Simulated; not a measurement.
# How the atoms sit in ScF₃

ScF₃, cubic, space group Pm3̄m (No. 221), with a = 4.022 Å. This is the relaxed structure, by r²SCAN with rVV10 dispersion.

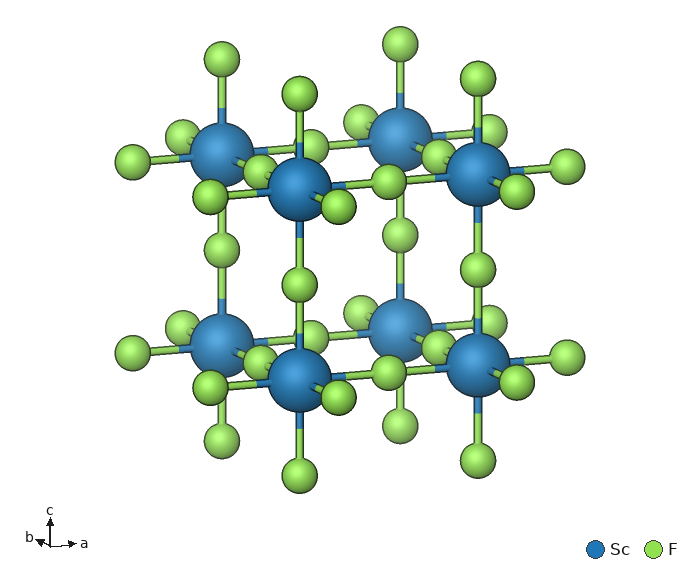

Atoms beyond the cell are drawn where they complete the neighbours of those inside.

Each Sc has six F neighbours, 2.01 Å away, at the corners of a regular octahedron. The ScF₆ octahedra share corners with one another. Each F is bound to two Sc. Taken together, the bonds run through the whole crystal in three dimensions.

With 1 formula unit in a cell of 65.1 Å³ the density is 2.60 g/cm³.

Measured cost: 8.9 s on 4 threads of Arm Neoverse V1, shared host (cell relaxation, r2SCAN+rVV10, ScF3, 4 atoms, k-mesh 6×6×6, cutoff 500 eV).
